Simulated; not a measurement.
**SiPF (triplet): SPW92, PBE, r2SCAN, PBE0, B3LYP over vertical spin and charge gaps and displaced geometries, cc-pVDZ**

How well do these functionals follow the top wave-function level for SiPF (triplet) over vertical spin and charge gaps and displaced geometries?

Method: cc-pVDZ, all electrons in the functionals; program: unnamed code, Gaussian basis.

The runs, in order: SPW92, PBE, r2SCAN, PBE0, B3LYP, at charge 0, triplet; charge 0, singlet; charge 0, quintet; charge 1, doublet; charge 1, quartet; displaced geometry v1; displaced geometry v2 (not every functional at every point).

31 further runs of the same task are left out: 11 for a known fault of the program, 8 that didn't finish, 12 set aside as unsound or not needed.

## 1. The geometry

The geometry is a PBE0/def2-TZVP stationary point (not a proven minimum).

3 atoms, charge 0, spin multiplicity 3.

Atoms are counted from 1 here; the program's logs count them from 0.

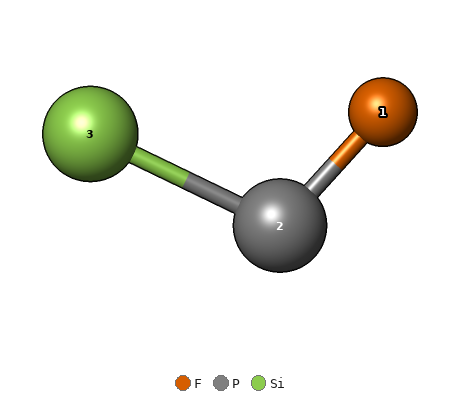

The structure; fluorine orange, phosphorus grey, silicon green; atoms are numbered from 1 in the order of the file.

No dispersion term is added. B3LYP takes the VWN-RPA correlation.

The geometry shown and the zero of energy belong to the point charge 0, triplet. The yardstick, UCCSDT(Q), and other wave-function levels (R restricted, U unrestricted, valence and pair active spaces) come from earlier runs.

## 2. SPW92, charge 0, triplet

File in.yaml:

```yaml
crystal:
  periodic: [false, false, false]
  atoms:
    - {symbol: F, position_ang: [0.000000, -0.674306, 1.490349]}
    - {symbol: P, position_ang: [0.000000, 0.600388, 0.503498]}
    - {symbol: Si, position_ang: [0.000000, -0.205998, -1.563422]}
basis:
  gaussian: {orbitals: cc-pVDZ}
magnetization: {spin_polarized: true, initial_magnetization: 2}
hamiltonian: {xc: {name: SPW92}}
```

On the command line:

```sh
> dft run in.yaml --threads 1 --pin off --events-out ev --progress --plain --max-ram 2393MiB
```

What it wrote (excerpt; [...] marks lines left out):

```text
Functional definition: SPW92
  name "SPW92"
  cite "Dirac, Proc. Camb. Phil. Soc. 26, 376 (1930) doi:10.1017/S0305004100016108"
  cite "Slater, Phys. Rev. 81, 385 (1951) doi:10.1103/PhysRev.81.385"
  cite "Perdew & Wang, Phys. Rev. B 45, 13244 (1992) doi:10.1103/PhysRevB.45.13244"
[...]
506 factors; integrals over basis functions are off by at most 8.2e-4 eV
[...]
mean field -19797.55161003 eV, -727.5466024061 hartree, gradient 7.9e-6 eV, S^2 2.002443; 8 other end points of the search recorded, 0 dependent functions left out
reference -19797.55163382 eV, -727.5466032806 hartree; 20, 18 occupied and 30, 32 virtual orbitals, 506 factors
Total energy: -19797.55163382 eV, -727.5466032806 hartree
```

Wall time 9 s (1 thread of Intel Xeon at 2.50GHz, shared host).

From the report: ⟨S²⟩ of the determinant 2.002 (pure triplet: 2.00).

## 3. SPW92, charge 1, doublet

in.yaml: that of step 2 with these lines changed.

```diff
@@ -8,3 +8,4 @@
   gaussian: {orbitals: cc-pVDZ}
-magnetization: {spin_polarized: true, initial_magnetization: 2}
+total_charge: 1
+magnetization: {spin_polarized: true, initial_magnetization: 1}
 hamiltonian: {xc: {name: SPW92}}
```

Same command.

What it wrote (excerpt; [...] marks lines left out):

```text
Functional definition: SPW92
  name "SPW92"
  cite "Dirac, Proc. Camb. Phil. Soc. 26, 376 (1930) doi:10.1017/S0305004100016108"
  cite "Slater, Phys. Rev. 81, 385 (1951) doi:10.1103/PhysRev.81.385"
  cite "Perdew & Wang, Phys. Rev. B 45, 13244 (1992) doi:10.1103/PhysRevB.45.13244"
[...]
506 factors; integrals over basis functions are off by at most 8.2e-4 eV
[...]
mean field -19789.44016749 eV, -727.2485123910 hartree, gradient 3.5e-6 eV, S^2 0.751512; 9 other end points of the search recorded, 0 dependent functions left out
reference -19789.44019006 eV, -727.2485132203 hartree; 19, 18 occupied and 31, 32 virtual orbitals, 506 factors
Total energy: -19789.44019006 eV, -727.2485132203 hartree
```

Run time: 7.5 s. Hardware: 1 thread of Intel Xeon at 2.50GHz, shared host.

From the report: ⟨S²⟩ of the determinant 0.752 (pure doublet: 0.75).

From charge 0, triplet: +187.1 kcal/mol.

## 4. SPW92, displaced geometry v1

File in.yaml:

```yaml
crystal:
  periodic: [false, false, false]
  atoms:
    - {symbol: F, position_ang: [-0.016627, -0.683432, 1.514120]}
    - {symbol: P, position_ang: [-0.017460, 0.575119, 0.516116]}
    - {symbol: Si, position_ang: [0.030504, -0.171957, -1.593417]}
basis:
  gaussian: {orbitals: cc-pVDZ}
magnetization: {spin_polarized: true, initial_magnetization: 2}
hamiltonian: {xc: {name: SPW92}}
```

Launched as before.

What it wrote (excerpt; [...] marks lines left out):

```text
Functional definition: SPW92
  name "SPW92"
  cite "Dirac, Proc. Camb. Phil. Soc. 26, 376 (1930) doi:10.1017/S0305004100016108"
  cite "Slater, Phys. Rev. 81, 385 (1951) doi:10.1103/PhysRev.81.385"
  cite "Perdew & Wang, Phys. Rev. B 45, 13244 (1992) doi:10.1103/PhysRevB.45.13244"
[...]
506 factors; integrals over basis functions are off by at most 8.1e-4 eV
[...]
mean field -19797.54197427 eV, -727.5462482987 hartree, gradient 3.7e-7 eV, S^2 2.002439; 8 other end points of the search recorded, 0 dependent functions left out
reference -19797.54199818 eV, -727.5462491770 hartree; 20, 18 occupied and 30, 32 virtual orbitals, 506 factors
Total energy: -19797.54199818 eV, -727.5462491770 hartree
```

Wall time 7.5 s (1 thread of Intel Xeon at 2.50GHz, shared host).

From the report: ⟨S²⟩ of the determinant 2.002 (pure triplet: 2.00).

From charge 0, triplet: +0.2 kcal/mol.

## 5. PBE, charge 0, triplet

File in.yaml:

```yaml
crystal:
  periodic: [false, false, false]
  atoms:
    - {symbol: F, position_ang: [0.000000, -0.674306, 1.490349]}
    - {symbol: P, position_ang: [0.000000, 0.600388, 0.503498]}
    - {symbol: Si, position_ang: [0.000000, -0.205998, -1.563422]}
basis:
  gaussian: {orbitals: cc-pVDZ}
magnetization: {spin_polarized: true, initial_magnetization: 2}
hamiltonian: {xc: {name: PBE}}
output: {orbitals: {seedname: orbitals}}
```

The command is unchanged.

What it wrote (excerpt; [...] marks lines left out):

```text
Functional definition: PBE
  name "PBE"
  cite "Perdew, Burke & Ernzerhof, Phys. Rev. Lett. 77, 3865 (1996) doi:10.1103/PhysRevLett.77.3865"
  parent pbe
[...]
506 factors; integrals over basis functions are off by at most 8.2e-4 eV
[...]
mean field -19869.92558450 eV, -730.2062969112 hartree, gradient 6.5e-6 eV, S^2 2.006156; 8 other end points of the search recorded, 0 dependent functions left out
reference -19869.92561210 eV, -730.2062979254 hartree; 20, 18 occupied and 30, 32 virtual orbitals, 506 factors
Total energy: -19869.92561210 eV, -730.2062979254 hartree
```

Wall time 17 s (1 thread of Intel Xeon at 2.50GHz, shared host).

From the report: ⟨S²⟩ of the determinant 2.006 (pure triplet: 2.00).

## 6. PBE, charge 0, singlet

in.yaml: that of step 5 with these lines changed.

```diff
@@ -8,3 +8,3 @@
   gaussian: {orbitals: cc-pVDZ}
-magnetization: {spin_polarized: true, initial_magnetization: 2}
+magnetization: {spin_polarized: true, initial_magnetization: 0}
 hamiltonian: {xc: {name: PBE}}
```

Same command.

What it wrote (excerpt; [...] marks lines left out):

```text
Functional definition: PBE
  name "PBE"
  cite "Perdew, Burke & Ernzerhof, Phys. Rev. Lett. 77, 3865 (1996) doi:10.1103/PhysRevLett.77.3865"
  parent pbe
[...]
506 factors; integrals over basis functions are off by at most 8.2e-4 eV
[...]
mean field -19870.43280264 eV, -730.2249368337 hartree, gradient 1.6e-6 eV, S^2 0.008333; 12 other end points of the search recorded, 0 dependent functions left out
reference -19870.43282722 eV, -730.2249377371 hartree; 19, 19 occupied and 31, 31 virtual orbitals, 506 factors
Total energy: -19870.43282722 eV, -730.2249377371 hartree
```

Wall time 32 s (1 thread of Intel Xeon at 2.50GHz, shared host).

From the report: ⟨S²⟩ of the determinant 0.008 (pure singlet: 0.00).

From charge 0, triplet: -11.7 kcal/mol.

## 7. PBE, charge 0, quintet

in.yaml: that of step 6 with these lines changed.

```diff
@@ -8,3 +8,3 @@
   gaussian: {orbitals: cc-pVDZ}
-magnetization: {spin_polarized: true, initial_magnetization: 0}
+magnetization: {spin_polarized: true, initial_magnetization: 4}
 hamiltonian: {xc: {name: PBE}}
```

Launched as before.

What it wrote (excerpt; [...] marks lines left out):

```text
Functional definition: PBE
  name "PBE"
  cite "Perdew, Burke & Ernzerhof, Phys. Rev. Lett. 77, 3865 (1996) doi:10.1103/PhysRevLett.77.3865"
  parent pbe
[...]
506 factors; integrals over basis functions are off by at most 8.2e-4 eV
[...]
mean field -19868.24578659 eV, -730.1445654764 hartree, gradient 1.4e-5 eV, S^2 6.002423; 0 other end points of the search recorded, 0 dependent functions left out
reference -19868.24581395 eV, -730.1445664819 hartree; 21, 17 occupied and 29, 33 virtual orbitals, 506 factors
Total energy: -19868.24581395 eV, -730.1445664819 hartree
```

Run time: 7 s. Hardware: 1 thread of Intel Xeon at 2.50GHz, shared host.

From the report: ⟨S²⟩ of the determinant 6.002 (pure quintet: 6.00).

From charge 0, triplet: +38.7 kcal/mol.

## 8. PBE, charge 1, doublet

in.yaml: that of step 7 with these lines changed.

```diff
@@ -8,3 +8,4 @@
   gaussian: {orbitals: cc-pVDZ}
-magnetization: {spin_polarized: true, initial_magnetization: 4}
+total_charge: 1
+magnetization: {spin_polarized: true, initial_magnetization: 1}
 hamiltonian: {xc: {name: PBE}}
```

The command is unchanged.

What it wrote (excerpt; [...] marks lines left out):

```text
Functional definition: PBE
  name "PBE"
  cite "Perdew, Burke & Ernzerhof, Phys. Rev. Lett. 77, 3865 (1996) doi:10.1103/PhysRevLett.77.3865"
  parent pbe
[...]
506 factors; integrals over basis functions are off by at most 8.2e-4 eV
[...]
mean field -19861.86976134 eV, -729.9102508703 hartree, gradient 6.9e-6 eV, S^2 0.769644; 9 other end points of the search recorded, 0 dependent functions left out
reference -19861.86978647 eV, -729.9102517939 hartree; 19, 18 occupied and 31, 32 virtual orbitals, 506 factors
Total energy: -19861.86978647 eV, -729.9102517939 hartree
```

Run time: 19 s. Hardware: 1 thread of Intel Xeon at 2.50GHz, shared host.

From the report: ⟨S²⟩ of the determinant 0.770 (pure doublet: 0.75).

From charge 0, triplet: +185.8 kcal/mol.

## 9. PBE, charge 1, quartet

in.yaml: that of step 8 with these lines changed.

```diff
@@ -9,3 +9,3 @@
 total_charge: 1
-magnetization: {spin_polarized: true, initial_magnetization: 1}
+magnetization: {spin_polarized: true, initial_magnetization: 3}
 hamiltonian: {xc: {name: PBE}}
```

Launched as before.

What it wrote (excerpt; [...] marks lines left out):

```text
Functional definition: PBE
  name "PBE"
  cite "Perdew, Burke & Ernzerhof, Phys. Rev. Lett. 77, 3865 (1996) doi:10.1103/PhysRevLett.77.3865"
  parent pbe
[...]
506 factors; integrals over basis functions are off by at most 8.2e-4 eV
[...]
mean field -19861.30445764 eV, -729.8894763427 hartree, gradient 8.9e-5 eV, S^2 3.752025; 0 other end points of the search recorded, 0 dependent functions left out
reference -19861.30448649 eV, -729.8894774028 hartree; 20, 17 occupied and 30, 33 virtual orbitals, 506 factors
Total energy: -19861.30448649 eV, -729.8894774028 hartree
```

Run time: 2.1 s. Hardware: 1 thread of Intel Xeon at 2.50GHz, shared host.

From the report: ⟨S²⟩ of the determinant 3.752 (pure quartet: 3.75).

From charge 0, triplet: +198.8 kcal/mol.

## 10. PBE, displaced geometry v1

File in.yaml:

```yaml
crystal:
  periodic: [false, false, false]
  atoms:
    - {symbol: F, position_ang: [-0.016627, -0.683432, 1.514120]}
    - {symbol: P, position_ang: [-0.017460, 0.575119, 0.516116]}
    - {symbol: Si, position_ang: [0.030504, -0.171957, -1.593417]}
basis:
  gaussian: {orbitals: cc-pVDZ}
magnetization: {spin_polarized: true, initial_magnetization: 2}
hamiltonian: {xc: {name: PBE}}
output: {orbitals: {seedname: orbitals}}
```

Launched as before.

What it wrote (excerpt; [...] marks lines left out):

```text
Functional definition: PBE
  name "PBE"
  cite "Perdew, Burke & Ernzerhof, Phys. Rev. Lett. 77, 3865 (1996) doi:10.1103/PhysRevLett.77.3865"
  parent pbe
[...]
506 factors; integrals over basis functions are off by at most 8.1e-4 eV
[...]
mean field -19869.91902984 eV, -730.2060560318 hartree, gradient 6.3e-6 eV, S^2 2.006177; 5 other end points of the search recorded, 0 dependent functions left out
reference -19869.91905756 eV, -730.2060570503 hartree; 20, 18 occupied and 30, 32 virtual orbitals, 506 factors
Total energy: -19869.91905756 eV, -730.2060570503 hartree
```

It took 9.5 s on 1 thread of Intel Xeon at 2.50GHz, shared host.

From the report: ⟨S²⟩ of the determinant 2.006 (pure triplet: 2.00).

From charge 0, triplet: +0.2 kcal/mol.

## 11. PBE, displaced geometry v2

File in.yaml:

```yaml
crystal:
  periodic: [false, false, false]
  atoms:
    - {symbol: F, position_ang: [0.097177, -0.668975, 1.484520]}
    - {symbol: P, position_ang: [-0.067697, 0.614093, 0.509263]}
    - {symbol: Si, position_ang: [0.008923, -0.224717, -1.565837]}
basis:
  gaussian: {orbitals: cc-pVDZ}
magnetization: {spin_polarized: true, initial_magnetization: 2}
hamiltonian: {xc: {name: PBE}}
output: {orbitals: {seedname: orbitals}}
```

The command is unchanged.

What it wrote (excerpt; [...] marks lines left out):

```text
Functional definition: PBE
  name "PBE"
  cite "Perdew, Burke & Ernzerhof, Phys. Rev. Lett. 77, 3865 (1996) doi:10.1103/PhysRevLett.77.3865"
  parent pbe
[...]
506 factors; integrals over basis functions are off by at most 8.1e-4 eV
[...]
mean field -19869.95012061 eV, -730.2071985964 hartree, gradient 6.7e-6 eV, S^2 2.006136; 7 other end points of the search recorded, 0 dependent functions left out
reference -19869.95014821 eV, -730.2071996107 hartree; 20, 18 occupied and 30, 32 virtual orbitals, 506 factors
Total energy: -19869.95014821 eV, -730.2071996107 hartree
```

Run time: 12 s. Hardware: 1 thread of Intel Xeon at 2.50GHz, shared host.

From the report: ⟨S²⟩ of the determinant 2.006 (pure triplet: 2.00).

From charge 0, triplet: -0.6 kcal/mol.

## 12. r2SCAN, charge 0, triplet

File in.yaml:

```yaml
crystal:
  periodic: [false, false, false]
  atoms:
    - {symbol: F, position_ang: [0.000000, -0.674306, 1.490349]}
    - {symbol: P, position_ang: [0.000000, 0.600388, 0.503498]}
    - {symbol: Si, position_ang: [0.000000, -0.205998, -1.563422]}
basis:
  gaussian: {orbitals: cc-pVDZ}
magnetization: {spin_polarized: true, initial_magnetization: 2}
hamiltonian: {xc: {name: r2SCAN}}
```

The command is unchanged.

What it wrote (excerpt; [...] marks lines left out):

```text
Functional definition: r2SCAN
  name "r2SCAN"
  cite "Furness, Kaplan, Ning, Perdew & Sun, J. Phys. Chem. Lett. 11, 8208 (2020) doi:10.1021/acs.jpclett.0c02405"
  cite "Furness, Kaplan, Ning, Perdew & Sun, J. Phys. Chem. Lett. 11, 9248 (2020) doi:10.1021/acs.jpclett.0c03077"
  parent r2scan
[...]
506 factors; integrals over basis functions are off by at most 8.2e-4 eV
[...]
mean field -19878.03487937 eV, -730.5043080009 hartree, gradient 4.5e-6 eV, S^2 2.012928; 5 other end points of the search recorded, 0 dependent functions left out
reference -19878.03488767 eV, -730.5043083059 hartree; 20, 18 occupied and 30, 32 virtual orbitals, 506 factors
Total energy: -19878.03488767 eV, -730.5043083059 hartree
```

It took 20 s on 1 thread of Intel Xeon at 2.50GHz, shared host.

From the report: ⟨S²⟩ of the determinant 2.013 (pure triplet: 2.00).

## 13. r2SCAN, charge 0, singlet

in.yaml: that of step 12 with these lines changed.

```diff
@@ -8,3 +8,4 @@
   gaussian: {orbitals: cc-pVDZ}
-magnetization: {spin_polarized: true, initial_magnetization: 2}
+magnetization: {spin_polarized: true, initial_magnetization: 0}
 hamiltonian: {xc: {name: r2SCAN}}
+output: {forces: true}
```

The command is unchanged.

What it wrote:

```text
Functional definition: r2SCAN
  name "r2SCAN"
  cite "Furness, Kaplan, Ning, Perdew & Sun, J. Phys. Chem. Lett. 11, 8208 (2020) doi:10.1021/acs.jpclett.0c02405"
  cite "Furness, Kaplan, Ning, Perdew & Sun, J. Phys. Chem. Lett. 11, 9248 (2020) doi:10.1021/acs.jpclett.0c03077"
  parent r2scan
  parameter k0 = 0.174
  parameter k1 = 0.065
  parameter a1 = 4.9479
  exchange = r2scan_x(k0 = k0, k1 = k1, a1 = a1)
  correlation = r2scan_c
506 factors; integrals over basis functions are off by at most 8.2e-4 eV
mean field evaluation 1: about -19876.9650 eV, gradient 1.9e1 eV
mean field evaluation 2: about -19834.3066 eV, gradient 8.4e1 eV
mean field evaluation 4: about -19876.3219 eV, gradient 1.5e1 eV
mean field evaluation 8: about -19878.4358 eV, gradient 1.3e-1 eV
mean field evaluation 16: about -19878.4360 eV, gradient 2.6e-5 eV
mean field evaluation 32: about -19878.4570 eV, gradient 2.0e-2 eV
mean field evaluation 64: about -19877.0172 eV, gradient 8.4e0 eV
mean field evaluation 96: about -19878.4570 eV, gradient 3.0e-6 eV
mean field evaluation 128: about -19877.8329 eV, gradient 7.5e0 eV
mean field evaluation 160: about -19877.3356 eV, gradient 6.4e0 eV
mean field evaluation 192: about -19878.3230 eV, gradient 1.5e0 eV
mean field -19878.45730383 eV, -730.5198318134 hartree, gradient 2.1e-8 eV, S^2 0.275306; 17 other end points of the search recorded, 0 dependent functions left out
the calculation of the forces begins
reference -19878.45731164 eV, -730.5198321003 hartree; 19, 19 occupied and 31, 31 virtual orbitals, 506 factors
Total energy: -19878.45731164 eV, -730.5198321003 hartree
Atom 0 at     0.000000    -0.674306     1.490349 Å, force     0.000000    -1.357300     1.052558 eV/Å
Atom 1 at     0.000000     0.600388     0.503498 Å, force    -0.000000     1.031039    -1.886051 eV/Å
Atom 2 at     0.000000    -0.205998    -1.563422 Å, force    -0.000000     0.326260     0.833493 eV/Å
Dipole moment:    -0.019094     0.004365    -0.279469 e Å
```

It took 1.8 min on 1 thread of Intel Xeon at 2.50GHz, shared host.

From the report: ⟨S²⟩ of the determinant 0.275 (pure singlet: 0.00).

From charge 0, triplet: -9.7 kcal/mol.

## 14. r2SCAN, charge 0, quintet

in.yaml: that of step 13 with these lines changed.

```diff
@@ -8,4 +8,3 @@
   gaussian: {orbitals: cc-pVDZ}
-magnetization: {spin_polarized: true, initial_magnetization: 0}
+magnetization: {spin_polarized: true, initial_magnetization: 4}
 hamiltonian: {xc: {name: r2SCAN}}
-output: {forces: true}
```

Same command.

What it wrote (excerpt; [...] marks lines left out):

```text
Functional definition: r2SCAN
  name "r2SCAN"
  cite "Furness, Kaplan, Ning, Perdew & Sun, J. Phys. Chem. Lett. 11, 8208 (2020) doi:10.1021/acs.jpclett.0c02405"
  cite "Furness, Kaplan, Ning, Perdew & Sun, J. Phys. Chem. Lett. 11, 9248 (2020) doi:10.1021/acs.jpclett.0c03077"
  parent r2scan
[...]
506 factors; integrals over basis functions are off by at most 8.2e-4 eV
[...]
mean field -19876.49617111 eV, -730.4477615152 hartree, gradient 2.9e-5 eV, S^2 6.006718; 0 other end points of the search recorded, 0 dependent functions left out
reference -19876.49617973 eV, -730.4477618321 hartree; 21, 17 occupied and 29, 33 virtual orbitals, 506 factors
Total energy: -19876.49617973 eV, -730.4477618321 hartree
```

Run time: 9.6 s. Hardware: 1 thread of Intel Xeon at 2.50GHz, shared host.

From the report: ⟨S²⟩ of the determinant 6.007 (pure quintet: 6.00).

From charge 0, triplet: +35.5 kcal/mol.

## 15. r2SCAN, charge 1, doublet

in.yaml: that of step 14 with these lines changed.

```diff
@@ -8,3 +8,5 @@
   gaussian: {orbitals: cc-pVDZ}
-magnetization: {spin_polarized: true, initial_magnetization: 4}
+total_charge: 1
+magnetization: {spin_polarized: true, initial_magnetization: 1}
 hamiltonian: {xc: {name: r2SCAN}}
+output: {forces: true}
```

Launched as before.

What it wrote:

```text
Functional definition: r2SCAN
  name "r2SCAN"
  cite "Furness, Kaplan, Ning, Perdew & Sun, J. Phys. Chem. Lett. 11, 8208 (2020) doi:10.1021/acs.jpclett.0c02405"
  cite "Furness, Kaplan, Ning, Perdew & Sun, J. Phys. Chem. Lett. 11, 9248 (2020) doi:10.1021/acs.jpclett.0c03077"
  parent r2scan
  parameter k0 = 0.174
  parameter k1 = 0.065
  parameter a1 = 4.9479
  exchange = r2scan_x(k0 = k0, k1 = k1, a1 = a1)
  correlation = r2scan_c
506 factors; integrals over basis functions are off by at most 8.2e-4 eV
mean field evaluation 1: about -19854.5605 eV, gradient 5.6e1 eV
mean field evaluation 2: about -19518.9867 eV, gradient 1.9e2 eV
mean field evaluation 4: about -19858.8189 eV, gradient 3.5e1 eV
mean field evaluation 8: about -19869.5410 eV, gradient 2.6e-1 eV
mean field evaluation 16: about -19869.5466 eV, gradient 1.5e-2 eV
mean field evaluation 32: about -19869.7618 eV, gradient 5.4e-1 eV
mean field evaluation 64: about -19869.7871 eV, gradient 3.0e-1 eV
mean field evaluation 96: about -19869.5466 eV, gradient 3.7e-2 eV
mean field evaluation 128: about -19869.5473 eV, gradient 6.2e-2 eV
mean field evaluation 160: about -19869.5582 eV, gradient 2.6e0 eV
mean field -19869.79113551 eV, -730.2013560018 hartree, gradient 2.2e-6 eV, S^2 0.981769; 11 other end points of the search recorded, 0 dependent functions left out
the calculation of the forces begins
reference -19869.79114406 eV, -730.2013563161 hartree; 19, 18 occupied and 31, 32 virtual orbitals, 506 factors
Total energy: -19869.79114406 eV, -730.2013563161 hartree
Atom 0 at     0.000000    -0.674306     1.490349 Å, force     0.000000    -0.250238    -0.060419 eV/Å
Atom 1 at     0.000000     0.600388     0.503498 Å, force    -0.000000     0.811565     1.097456 eV/Å
Atom 2 at     0.000000    -0.205998    -1.563422 Å, force    -0.000000    -0.561326    -1.037036 eV/Å
Dipole moment:    -0.000000     0.097136    -0.804386 e Å
```

Run time: 41 s. Hardware: 1 thread of Intel Xeon at 2.50GHz, shared host.

From the report: ⟨S²⟩ of the determinant 0.982 (pure doublet: 0.75).

From charge 0, triplet: +190.1 kcal/mol.

(Continued in part 2 of 3.)
